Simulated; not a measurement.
## Ca$_{9}$F$_{16}$: molecular dynamics (part 1 of 4)

The run: molecular dynamics of Ca$_{9}$F$_{16}$ (slab, 25 atoms in the cell). Method and program: DFT PBEsol, scalar-relativistic, plane waves, PAW, PAW set soft_1, no spin polarisation.

The structure derives from an entry of the Crystallography Open Database. One setting was made poor on purpose. The input holds or restrains some coordinates. It belongs to a series of runs on one base structure; here: dynamics from the last frame of the run before.

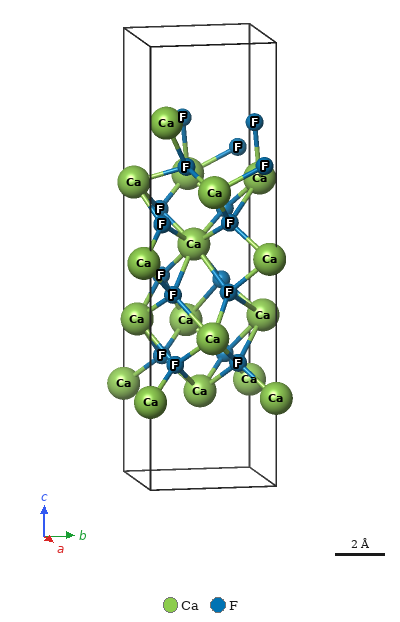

**Figure 1.** The input geometry (ball-and-stick view of the cell of the calculation, with the vacuum cut short, seen slightly off an axis). An atom can appear more than once, as a periodic image.

The input:
```yaml
crystal:
  lattice:
    - [5.2786, 0.0, 0.0]
    - [0.0, 5.2786, 0.0]
    - [0.0, 0.0, 22.23755]
  atoms:
    - { symbol: Ca, position: [0.0, 0.0, 0.044969] }
    - { symbol: F, position: [0.27974041, 0.71637983, 0.24373397] }
    - { symbol: F, position: [0.17552139, 0.25956978, 0.25098163] }
    - { symbol: Ca, position: [-0.00969994, 0.49692998, 0.15963418] }
    - { symbol: F, position: [0.25, 0.25, 0.1043123] }
    - { symbol: F, position: [0.25, 0.75, 0.1043123] }
    - { symbol: Ca, position: [0.47339272, 0.00629481, 0.18201334] }
    - { symbol: F, position: [0.75, 0.75, 0.1043123] }
    - { symbol: F, position: [0.75, 0.25, 0.1043123] }
    - { symbol: Ca, position: [0.5, 0.5, 0.044969] }
    - { symbol: F, position: [0.6963015, 0.24353127, 0.23325285] }
    - { symbol: F, position: [0.7784173, 0.66827202, 0.23728728] }
    - { symbol: Ca, position: [-0.05776771, -0.0398855, 0.30280524] }
    - { symbol: F, position: [-0.04048313, 0.91528763, 0.47812508] }
    - { symbol: F, position: [0.08432332, 0.45012541, 0.54100789] }
    - { symbol: Ca, position: [-0.02414211, 0.51425074, 0.43199287] }
    - { symbol: F, position: [0.15960146, 0.25160875, 0.37440277] }
    - { symbol: F, position: [0.25408306, 0.74964126, 0.37544798] }
    - { symbol: Ca, position: [0.48116171, -0.02196292, 0.43814423] }
    - { symbol: F, position: [0.73976435, 0.68583872, 0.36605673] }
    - { symbol: F, position: [0.67521169, 0.16237977, 0.36470087] }
    - { symbol: Ca, position: [0.44203901, 0.46322474, 0.3171883] }
    - { symbol: F, position: [0.61224918, 0.36819648, 0.46816436] }
    - { symbol: F, position: [0.51000096, 0.93192702, 0.54376831] }
    - { symbol: Ca, position: [-0.19585817, 0.16828151, 0.55820442] }
basis:
  ecutwfc: 420.0
kpoints:
  mp_grid: { grid: [2, 2, 1] }
hamiltonian:
  xc: pbesol
  pseudopotentials: { kind: paw, paw: { folder: soft_1 } }
scf:
  occupations: { method: fermi_dirac, width: 0.02 }
  lower_state_search: "off"
  max_iter: 83
md:
  timestep: 3.0
  n_steps: 190
  ensemble: nvt_nose_hoover
  temperature: 2400.0
  initial_velocities: maxwell_boltzmann
  seed: 178748
  nose_hoover: { tau: 3.0, chain_length: 1 }
  constraints: [{ sites: [0, 4, 5, 7, 8, 9] }]
```

Launched with:
```bash
dft run input.yaml --threads 2 --pin off --max-ram 5120MiB --backend cpu --events-out ev --progress --plain --runs-dir out
```

Output:
```
Warning: md: disabling space-group detection — thermal motion breaks the input geometry's symmetry, so no spatial operation reduces the k-mesh or symmetrises the density; time reversal is kept, so that k and −k are solved as one point where they differ and the mesh holds both, and exact exchange and, on two spinor components, a DFT+U term hold to it where the run has them: on two components no moment then forms, and a state that bears one, which a typed moment (crystal.atoms[].spin; refused beside efield: under a hybrid functional) reaches, can lie lower, under hf by electronvolts; crystal.symmetry.detect: false (a key that needs symmetry detection or time reversal refuses this as the deck is read) with time_reversal: false beside it drops time reversal too
Warning: [file] the record states the generating functional pbe (its physics header spells it `PBE`), which answers neither for hamiltonian.xc's functional nor for the pbesol family's — results may be inconsistent (PPs are generated against a specific XC)
Warning: [file] the record states the generating functional pbe (its physics header spells it `PBE`), which answers neither for hamiltonian.xc's functional nor for the pbesol family's — results may be inconsistent (PPs are generated against a specific XC)
Engine: dft, aarch64-unknown-linux-gnu
Pseudopotentials: kind: paw
Pseudopotential: Ca, paw, valence charge 10, recommended cutoff 420 eV (normal), [file]
Pseudopotential: F, paw, valence charge 7, recommended cutoff 420 eV (normal), [file]
Functional definition: PBEsol
  exchange = pbesol_x
  correlation = pbesol_c
Crystal: 25 atoms, lattice volume = 619.619 Å³
Basis set: ecut = 420 eV, 12123 PW (Γ), exchange–correlation on 72×72×300 points (8 copies of the dense FFT grid, shifted against one another)
Bands: 126, of which v1, the nominal top of the filled ones, is band 101 counted from 1 (100 counted from 0)
Symmetry: 1 space group operations
k-points: 4
Non-local potential: Ca, projectors of the file, l = 0: 3, l = 1: 2, l = 2: 2
Non-local potential: F, projectors of the file, l = 0: 2, l = 1: 2, l = 2: 1
PAW form: soft (Blöchl's): semilocal exchange-correlation on the pseudo side does not see the compensation charge
PAW frozen core: Ca, regenerated for the run's functional, and the local potential with it (the file was generated under x = pbe(κ = 0.804, μ = 0.2195149727645171), c = pbe(β = 0.06672455060314922))
PAW frozen core: F, regenerated for the run's functional, and the local potential with it (the file was generated under x = pbe(κ = 0.804, μ = 0.2195149727645171), c = pbe(β = 0.06672455060314922))
PAW one-centre angular grid: Ca, 110 points (default); XC on 64 Gauss nodes
PAW one-centre angular grid: F, 110 points (default); XC on 64 Gauss nodes
Initial density: superposition of atomic densities (neutral atoms: chi_scale 0, normalization atom)
Initial wavefunctions: pseudopotential atomic-orbital guess
Functional: x = pbesol(κ = 0.804, μ = 0.12345679012345678), c = pbesol(β = 0.046)
SCF iter   1: F=—  HF=-29005.183592 eV  |F-HF|=—  |Δ(HF+E_count)|=         —  Δρ=7.57e-2  dr2=4.49e1  ethr=3.10e-3  ⟨swp⟩=12.8  Hψ=2871  notcnv=0  defer=12
preconditioner: auto → LDOS  [metal: Δε(μ)=0.023 eV  Ē_g=11.638 eV  σ=0.020 eV  W_gap=0.27  n_scr=112 (ndim 8)  ℏωp=14.8 eV  f_vac=0.351  D(μ)=15.41/eV (n_scr^D=102)  β→1.0]
SCF iter   2: F=—  HF=-29004.241760 eV  |F-HF|=—  |Δ(HF+E_count)|=   9.42e-1  Δρ=1.13e-1  dr2=4.99e1  ethr=3.10e-3  ⟨swp⟩=4.8  Hψ=1282  notcnv=0  defer=66
SCF iter   3: F=—  HF=-28993.742793 eV  |F-HF|=—  |Δ(HF+E_count)|=    1.05e1  Δρ=2.08e-2  dr2=2.84e0  ethr=3.10e-3  ⟨swp⟩=4.2  Hψ=1229  notcnv=0  defer=66
SCF iter   4: F=—  HF=-28993.741518 eV  |F-HF|=—  |Δ(HF+E_count)|=   1.27e-3  Δρ=1.45e-2  dr2=1.28e0  ethr=1.41e-3  ⟨swp⟩=5.2  Hψ=1077  notcnv=0  defer=71
SCF iter   5: F=—  HF=-28993.732447 eV  |F-HF|=—  |Δ(HF+E_count)|=   9.07e-3  Δρ=6.10e-3  dr2=3.43e0  ethr=6.31e-4  ⟨swp⟩=3.2  Hψ=935  notcnv=0  defer=75  recentre
SCF iter   6: F=—  HF=-28993.656729 eV  |F-HF|=—  |Δ(HF+E_count)|=   7.57e-2  Δρ=4.68e-3  dr2=2.87e-1  ethr=6.31e-4  ⟨swp⟩=3.0  Hψ=629  notcnv=0  defer=67
SCF iter   7: F=—  HF=-28993.719561 eV  |F-HF|=—  |Δ(HF+E_count)|=   6.28e-2  Δρ=2.68e-3  dr2=1.22e-1  ethr=1.42e-4  ⟨swp⟩=4.2  Hψ=702  notcnv=0  defer=67
SCF iter   8: F=—  HF=-28993.750197 eV  |F-HF|=—  |Δ(HF+E_count)|=   3.06e-2  Δρ=2.84e-3  dr2=7.07e-2  ethr=6.05e-5  ⟨swp⟩=4.5  Hψ=955  notcnv=0  defer=77
SCF iter   9: F=—  HF=-28993.743441 eV  |F-HF|=—  |Δ(HF+E_count)|=   6.76e-3  Δρ=1.68e-3  dr2=3.13e-1  ethr=3.50e-5  ⟨swp⟩=6.8  Hψ=1057  notcnv=0  defer=76  recentre
SCF iter  10: F=—  HF=-28993.741228 eV  |F-HF|=—  |Δ(HF+E_count)|=   2.21e-3  Δρ=8.80e-4  dr2=7.76e-3  ethr=3.50e-5  ⟨swp⟩=3.5  Hψ=587  notcnv=0  defer=76
SCF iter  11: F=—  HF=-28993.749385 eV  |F-HF|=—  |Δ(HF+E_count)|=   8.16e-3  Δρ=6.04e-4  dr2=4.33e-3  ethr=3.84e-6  ⟨swp⟩=3.5  Hψ=791  notcnv=0  defer=76
SCF iter  12: F=—  HF=-28993.750854 eV  |F-HF|=—  |Δ(HF+E_count)|=   1.47e-3  Δρ=4.57e-4  dr2=3.48e-3  ethr=2.14e-6  ⟨swp⟩=2.5  Hψ=898  notcnv=0  defer=76
SCF iter  13: F=—  HF=-28993.751465 eV  |F-HF|=—  |Δ(HF+E_count)|=   6.11e-4  Δρ=2.82e-4  dr2=3.08e-3  ethr=1.72e-6  ⟨swp⟩=2.0  Hψ=602  notcnv=0  defer=76
SCF iter  14: F=—  HF=-28993.751497 eV  |F-HF|=—  |Δ(HF+E_count)|=   3.12e-5  Δρ=2.05e-4  dr2=2.46e-3  ethr=1.52e-6  ⟨swp⟩=2.0  Hψ=434  notcnv=0  defer=76
SCF iter  15: F=—  HF=-28993.751455 eV  |F-HF|=—  |Δ(HF+E_count)|=   4.13e-5  Δρ=1.67e-4  dr2=1.73e-3  ethr=1.22e-6  ⟨swp⟩=2.0  Hψ=437  notcnv=0  defer=76
SCF iter  16: F=—  HF=-28993.751349 eV  |F-HF|=—  |Δ(HF+E_count)|=   1.06e-4  Δρ=9.75e-5  dr2=1.21e-3  ethr=8.55e-7  ⟨swp⟩=1.8  Hψ=432  notcnv=0  defer=76
SCF iter  17: F=—  HF=-28993.751185 eV  |F-HF|=—  |Δ(HF+E_count)|=   1.64e-4  Δρ=9.94e-5  dr2=6.37e-4  ethr=6.01e-7  ⟨swp⟩=3.0  Hψ=465  notcnv=0  defer=76
SCF iter  18: F=—  HF=-28993.751211 eV  |F-HF|=—  |Δ(HF+E_count)|=   2.62e-5  Δρ=1.62e-4  dr2=1.66e-4  ethr=3.15e-7  ⟨swp⟩=4.2  Hψ=816  notcnv=0  defer=76
SCF iter  19: F=—  HF=-28993.751268 eV  |F-HF|=—  |Δ(HF+E_count)|=   5.65e-5  Δρ=1.01e-4  dr2=5.11e-5  ethr=8.24e-8  ⟨swp⟩=4.2  Hψ=829  notcnv=0  defer=76
SCF iter  20: F=—  HF=-28993.750976 eV  |F-HF|=—  |Δ(HF+E_count)|=   2.92e-4  Δρ=5.79e-5  dr2=1.99e-5  ethr=2.53e-8  ⟨swp⟩=2.2  Hψ=770  notcnv=0  defer=76
SCF iter  21: F=—  HF=-28993.751097 eV  |F-HF|=—  |Δ(HF+E_count)|=   1.21e-4  Δρ=2.40e-5  dr2=6.16e-6  ethr=9.86e-9  ⟨swp⟩=2.0  Hψ=814  notcnv=0  defer=76
SCF iter  22: F=—  HF=-28993.751099 eV  |F-HF|=—  |Δ(HF+E_count)|=   2.02e-6  Δρ=2.29e-5  dr2=4.48e-6  ethr=3.05e-9  ⟨swp⟩=2.2  Hψ=748  notcnv=0  defer=76
SCF iter  23: F=—  HF=-28993.751099 eV  |F-HF|=—  |Δ(HF+E_count)|=   1.07e-7  Δρ=1.51e-5  dr2=1.90e-6  ethr=2.22e-9  ⟨swp⟩=2.2  Hψ=764  notcnv=0  defer=76
SCF iter  24: F=—  HF=-28993.751099 eV  |F-HF|=—  |Δ(HF+E_count)|=   3.60e-7  Δρ=7.71e-6  dr2=5.65e-7  ethr=9.42e-10  ⟨swp⟩=2.8  Hψ=766  notcnv=0  defer=76
SCF iter  25: F=—  HF=-28993.751098 eV  |F-HF|=—  |Δ(HF+E_count)|=   7.46e-8  Δρ=5.96e-6  dr2=2.81e-7  ethr=2.80e-10  ⟨swp⟩=2.5  Hψ=655  notcnv=0  defer=76
SCF iter  26: F=—  HF=-28993.751099 eV  |F-HF|=—  |Δ(HF+E_count)|=   2.50e-7  Δρ=5.52e-6  dr2=1.92e-7  ethr=1.39e-10  ⟨swp⟩=3.0  Hψ=770  notcnv=0  defer=76
SCF iter  27: F=—  HF=-28993.751099 eV  |F-HF|=—  |Δ(HF+E_count)|=   5.75e-8  Δρ=2.49e-6  dr2=3.74e-8  ethr=9.53e-11  ⟨swp⟩=2.2  Hψ=761  notcnv=0  defer=76
SCF iter  28: F=-28993.751099 eV  HF=-28993.751099 eV  |F-HF|=1.67e-8  |Δ(HF+E_count)|=   1.23e-8  Δρ=1.95e-6  dr2=2.06e-8  ethr=1.24e-11  ⟨swp⟩=4.8  Hψ=1474  notcnv=0
SCF 1 converged in 28 iterations: F = -28993.751099 eV  dr2 = 2.06e-8
  greatest PAW one-centre occupation: 0.996 electrons in one spin orbital (limit 2), on the Ca atom at site 9 (counted from 0), in its partial waves of l = 0
md step     0: t =     0.00 fs  T =  2400.0 K  F+E_penalty+E_count = -28993.75109877 eV  E_kin = 5.894256 eV  conserved = -28987.85684282 eV  (28 SCF iters)
Initial density: handed on by an earlier stage of this run
Initial wavefunctions: those handed on with the density
[...]
preconditioner: auto → LDOS  [insulator: Δε(μ)=0.212 eV  Ē_g=14.933 eV  σ=0.020 eV  W_gap=0.69  n_scr=112 (ndim 8)  ℏωp=18.4 eV  f_vac=0.392  D(μ)=18.40/eV (n_scr^D=120)  ε∞_Penn≈2.5  β→1.0]
md step     1: t =     3.00 fs  T =  2391.1 K  F+E_penalty+E_count = -28993.72167675 eV  E_kin = 5.872432 eV  conserved = -28987.85609024 eV  (15 SCF iters)
[... from here on the SCF iterations and repeated set-up lines of each step are left out, up to the last step ...]
md step     2: t =     6.00 fs  T =  2349.1 K  F+E_penalty+E_count = -28993.53628742 eV  E_kin = 5.769132 eV  conserved = -28987.85292467 eV  (15 SCF iters)
md step     3: t =     9.00 fs  T =  2358.6 K  F+E_penalty+E_count = -28993.24456868 eV  E_kin = 5.792505 eV  conserved = -28987.84720535 eV  (15 SCF iters)
md step     4: t =    12.00 fs  T =  2429.2 K  F+E_penalty+E_count = -28992.92058308 eV  E_kin = 5.965901 eV  conserved = -28987.84237593 eV  (15 SCF iters)
md step     5: t =    15.00 fs  T =  2460.0 K  F+E_penalty+E_count = -28992.62505466 eV  E_kin = 6.041724 eV  conserved = -28987.84357849 eV  (7 SCF iters)
md step     6: t =    18.00 fs  T =  2390.5 K  F+E_penalty+E_count = -28992.34560798 eV  E_kin = 5.870893 eV  conserved = -28987.84998055 eV  (13 SCF iters)
md step     7: t =    21.00 fs  T =  2313.9 K  F+E_penalty+E_count = -28992.00005345 eV  E_kin = 5.682846 eV  conserved = -28987.85523610 eV  (14 SCF iters)
md step     8: t =    24.00 fs  T =  2333.5 K  F+E_penalty+E_count = -28991.50935089 eV  E_kin = 5.730998 eV  conserved = -28987.85308202 eV  (26 SCF iters)
md step     9: t =    27.00 fs  T =  2424.3 K  F+E_penalty+E_count = -28990.86933600 eV  E_kin = 5.953889 eV  conserved = -28987.84143067 eV  (12 SCF iters)
md step    10: t =    30.00 fs  T =  2476.5 K  F+E_penalty+E_count = -28990.21085563 eV  E_kin = 6.082041 eV  conserved = -28987.82576609 eV  (18 SCF iters)
md step    11: t =    33.00 fs  T =  2458.5 K  F+E_penalty+E_count = -28989.76185331 eV  E_kin = 6.038001 eV  conserved = -28987.81739002 eV  (12 SCF iters)
md step    12: t =    36.00 fs  T =  2446.3 K  F+E_penalty+E_count = -28989.67503698 eV  E_kin = 6.007941 eV  conserved = -28987.81773676 eV  (11 SCF iters)
md step    13: t =    39.00 fs  T =  2463.9 K  F+E_penalty+E_count = -28989.95519915 eV  E_kin = 6.051222 eV  conserved = -28987.82557732 eV  (13 SCF iters)
md step    14: t =    42.00 fs  T =  2438.8 K  F+E_penalty+E_count = -28990.46545275 eV  E_kin = 5.989491 eV  conserved = -28987.84155415 eV  (12 SCF iters)
md step    15: t =    45.00 fs  T =  2350.4 K  F+E_penalty+E_count = -28990.96741663 eV  E_kin = 5.772515 eV  conserved = -28987.85465131 eV  (12 SCF iters)
md step    16: t =    48.00 fs  T =  2298.8 K  F+E_penalty+E_count = -28991.29510582 eV  E_kin = 5.645706 eV  conserved = -28987.85770120 eV  (12 SCF iters)
md step    17: t =    51.00 fs  T =  2352.6 K  F+E_penalty+E_count = -28991.42353640 eV  E_kin = 5.777960 eV  conserved = -28987.85374298 eV  (13 SCF iters)
md step    18: t =    54.00 fs  T =  2438.6 K  F+E_penalty+E_count = -28991.39748546 eV  E_kin = 5.988978 eV  conserved = -28987.84755598 eV  (12 SCF iters)
md step    19: t =    57.00 fs  T =  2433.1 K  F+E_penalty+E_count = -28991.28477355 eV  E_kin = 5.975590 eV  conserved = -28987.84197469 eV  (11 SCF iters)
md step    20: t =    60.00 fs  T =  2366.9 K  F+E_penalty+E_count = -28991.16010053 eV  E_kin = 5.812946 eV  conserved = -28987.83807489 eV  (19 SCF iters)
md step    21: t =    63.00 fs  T =  2369.1 K  F+E_penalty+E_count = -28991.07999427 eV  E_kin = 5.818440 eV  conserved = -28987.83654998 eV  (11 SCF iters)
md step    22: t =    66.00 fs  T =  2442.4 K  F+E_penalty+E_count = -28991.06222227 eV  E_kin = 5.998446 eV  conserved = -28987.83815697 eV  (11 SCF iters)
md step    23: t =    69.00 fs  T =  2453.4 K  F+E_penalty+E_count = -28991.07793042 eV  E_kin = 6.025505 eV  conserved = -28987.84275545 eV  (12 SCF iters)
md step    24: t =    72.00 fs  T =  2364.3 K  F+E_penalty+E_count = -28991.06318877 eV  E_kin = 5.806626 eV  conserved = -28987.84812931 eV  (12 SCF iters)
md step    25: t =    75.00 fs  T =  2307.5 K  F+E_penalty+E_count = -28990.95543659 eV  E_kin = 5.667082 eV  conserved = -28987.85094093 eV  (16 SCF iters)
md step    26: t =    78.00 fs  T =  2367.2 K  F+E_penalty+E_count = -28990.72555554 eV  E_kin = 5.813810 eV  conserved = -28987.84657181 eV  (17 SCF iters)
md step    27: t =    81.00 fs  T =  2468.6 K  F+E_penalty+E_count = -28990.42773612 eV  E_kin = 6.062646 eV  conserved = -28987.83372991 eV  (15 SCF iters)
md step    28: t =    84.00 fs  T =  2483.2 K  F+E_penalty+E_count = -28990.22589566 eV  E_kin = 6.098712 eV  conserved = -28987.82579731 eV  (14 SCF iters)
md step    29: t =    87.00 fs  T =  2412.2 K  F+E_penalty+E_count = -28990.22920344 eV  E_kin = 5.924117 eV  conserved = -28987.83270876 eV  (12 SCF iters)
md step    30: t =    90.00 fs  T =  2356.8 K  F+E_penalty+E_count = -28990.34876103 eV  E_kin = 5.788222 eV  conserved = -28987.84356971 eV  (16 SCF iters)
md step    31: t =    93.00 fs  T =  2365.3 K  F+E_penalty+E_count = -28990.43255465 eV  E_kin = 5.809016 eV  conserved = -28987.84734657 eV  (9 SCF iters)
md step    32: t =    96.00 fs  T =  2400.0 K  F+E_penalty+E_count = -28990.40822124 eV  E_kin = 5.894161 eV  conserved = -28987.84513167 eV  (13 SCF iters)
md step    33: t =    99.00 fs  T =  2403.8 K  F+E_penalty+E_count = -28990.28128567 eV  E_kin = 5.903578 eV  conserved = -28987.84096525 eV  (13 SCF iters)
md step    34: t =   102.00 fs  T =  2380.4 K  F+E_penalty+E_count = -28990.08957191 eV  E_kin = 5.846001 eV  conserved = -28987.83824449 eV  (14 SCF iters)
md step    35: t =   105.00 fs  T =  2378.3 K  F+E_penalty+E_count = -28989.86314979 eV  E_kin = 5.840955 eV  conserved = -28987.83617540 eV  (28 SCF iters)
md step    36: t =   108.00 fs  T =  2405.7 K  F+E_penalty+E_count = -28989.61507618 eV  E_kin = 5.908298 eV  conserved = -28987.83576871 eV  (15 SCF iters)
md step    37: t =   111.00 fs  T =  2418.0 K  F+E_penalty+E_count = -28989.34580476 eV  E_kin = 5.938523 eV  conserved = -28987.83383207 eV  (16 SCF iters)
md step    38: t =   114.00 fs  T =  2402.4 K  F+E_penalty+E_count = -28989.08310230 eV  E_kin = 5.900259 eV  conserved = -28987.82842287 eV  (11 SCF iters)
md step    39: t =   117.00 fs  T =  2408.5 K  F+E_penalty+E_count = -28988.90441074 eV  E_kin = 5.915070 eV  conserved = -28987.82226986 eV  (15 SCF iters)
md step    40: t =   120.00 fs  T =  2449.5 K  F+E_penalty+E_count = -28988.89097107 eV  E_kin = 6.015774 eV  conserved = -28987.82267776 eV  (23 SCF iters)
md step    41: t =   123.00 fs  T =  2449.8 K  F+E_penalty+E_count = -28989.02935563 eV  E_kin = 6.016614 eV  conserved = -28987.83102436 eV  (13 SCF iters)
md step    42: t =   126.00 fs  T =  2375.1 K  F+E_penalty+E_count = -28989.19636427 eV  E_kin = 5.833118 eV  conserved = -28987.83977751 eV  (12 SCF iters)
md step    43: t =   129.00 fs  T =  2317.0 K  F+E_penalty+E_count = -28989.26977918 eV  E_kin = 5.690388 eV  conserved = -28987.84405392 eV  (13 SCF iters)
md step    44: t =   132.00 fs  T =  2349.3 K  F+E_penalty+E_count = -28989.19024906 eV  E_kin = 5.769764 eV  conserved = -28987.84441704 eV  (10 SCF iters)
md step    45: t =   135.00 fs  T =  2415.0 K  F+E_penalty+E_count = -28988.93847128 eV  E_kin = 5.931183 eV  conserved = -28987.84156304 eV  (12 SCF iters)
md step    46: t =   138.00 fs  T =  2413.1 K  F+E_penalty+E_count = -28988.53984084 eV  E_kin = 5.926374 eV  conserved = -28987.83345141 eV  (12 SCF iters)
md step    47: t =   141.00 fs  T =  2380.1 K  F+E_penalty+E_count = -28988.11233812 eV  E_kin = 5.845294 eV  conserved = -28987.81901279 eV  (13 SCF iters)
md step    48: t =   144.00 fs  T =  2435.3 K  F+E_penalty+E_count = -28987.86393267 eV  E_kin = 5.980949 eV  conserved = -28987.80745263 eV  (13 SCF iters)
md step    49: t =   147.00 fs  T =  2531.7 K  F+E_penalty+E_count = -28987.95604535 eV  E_kin = 6.217635 eV  conserved = -28987.81238904 eV  (11 SCF iters)
md step    50: t =   150.00 fs  T =  2475.1 K  F+E_penalty+E_count = -28988.31428806 eV  E_kin = 6.078692 eV  conserved = -28987.82827448 eV  (23 SCF iters)
```

Time and hardware: the PBEsol dynamics run behind this (25 atoms in its input) took 32 min of wall time on 2 threads of Arm Neoverse V2, with a peak memory of 1.6 GiB. The host was shared, and the program was a development build.
